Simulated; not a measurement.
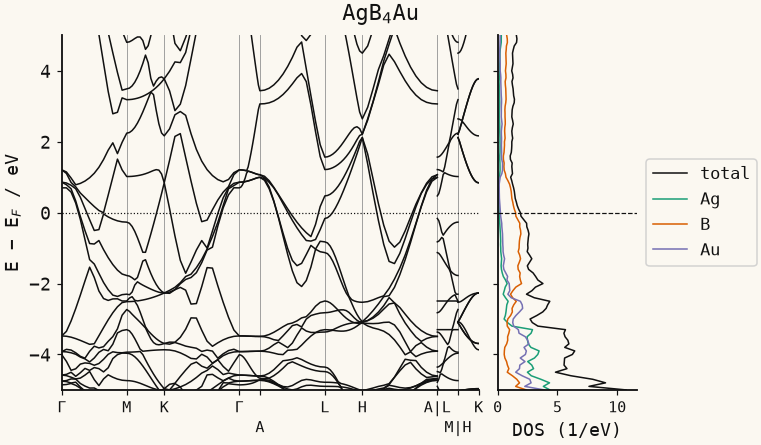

Band structure and density of states. Energies are counted from the Fermi level. The partial curves are projected on Löwdin-orthogonalised atomic shells.

**What lattice type does the k path imply?**

A hexagonal (primitive) lattice: the path Γ–M–K–Γ–A–L–H–A|L–M|H–K runs through the special points of its Brillouin zone.

System: AgB₄Au, space group P6/mmm (No. 191), 6 atoms in the cell.

DFT PBE, scalar-relativistic, plane waves, PAW, no spin polarisation, 15×15×6 k mesh.

**Does this material conduct, going by its bands?**

A metal: 4 bands cross the Fermi level along this path.

**Which states dominate at the Fermi level?**

By projected weight, the states within 0.3 eV of the Fermi level are B (80 %) and Au (15 %).

The structure is an invented one, so it need not be a known or stable phase. Spin-orbit coupling is left out, which matters for Au.

The PBE single point behind this (6 atoms in its input) needed 67 s on one thread of Arm Neoverse V2, with a peak memory of 0.64 GiB. The host was shared, so the time is rough. The program was a development build.
